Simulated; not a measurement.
# How Cs₂AgBiBr₆ refracts light

Cs₂AgBiBr₆ (space group Fm3̄m, No. 225); a = 11.232 Å. The response was computed with r²SCAN, for independent particles, on a mesh of 4 × 4 × 4 k-points with the bands interpolated in between, with Gaussian lines of 0.17 eV full width. The curves follow from the dielectric function.

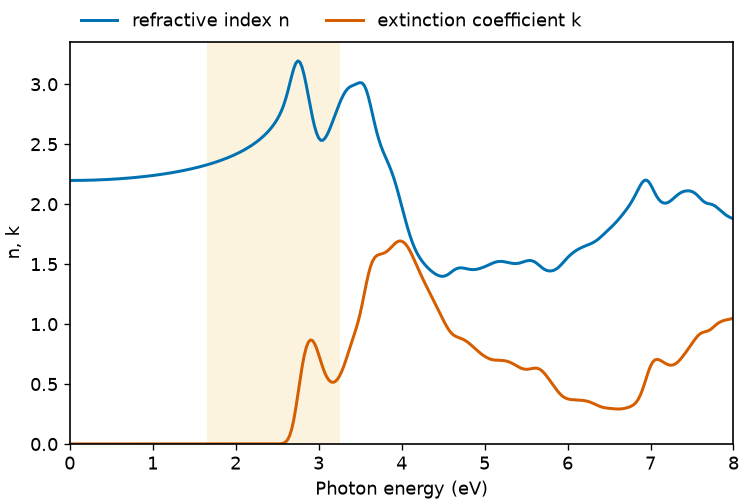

Far below the gap n is 2.20, and at 2 eV it has grown to 2.42. The smallest vertical gap is 2.75 eV. k, which sets how fast the wave dies away, is largest at 4.0 eV (1.69). Visible light is shaded.

Excitons are missing, so measured absorption is stronger near its onset. Local fields are left out too. The smallest gap of all, 1.67 eV, is indirect; the weak absorption that sets in there needs phonons and is missing here. r²SCAN as a rule gives too small gaps, so direct absorption probably starts at a higher energy in the real crystal. Spin–orbit coupling, sizeable for Bi, isn't included.

The run (SCF, optical response and bands, r2SCAN, Cs2AgBiBr6, 10 atoms, k-mesh 4×4×4, cutoff 500 eV, dense mesh 4×4×4) took 62 s on 4 threads of Intel Xeon Platinum 8375C at 2.90GHz (Ice Lake), shared host.
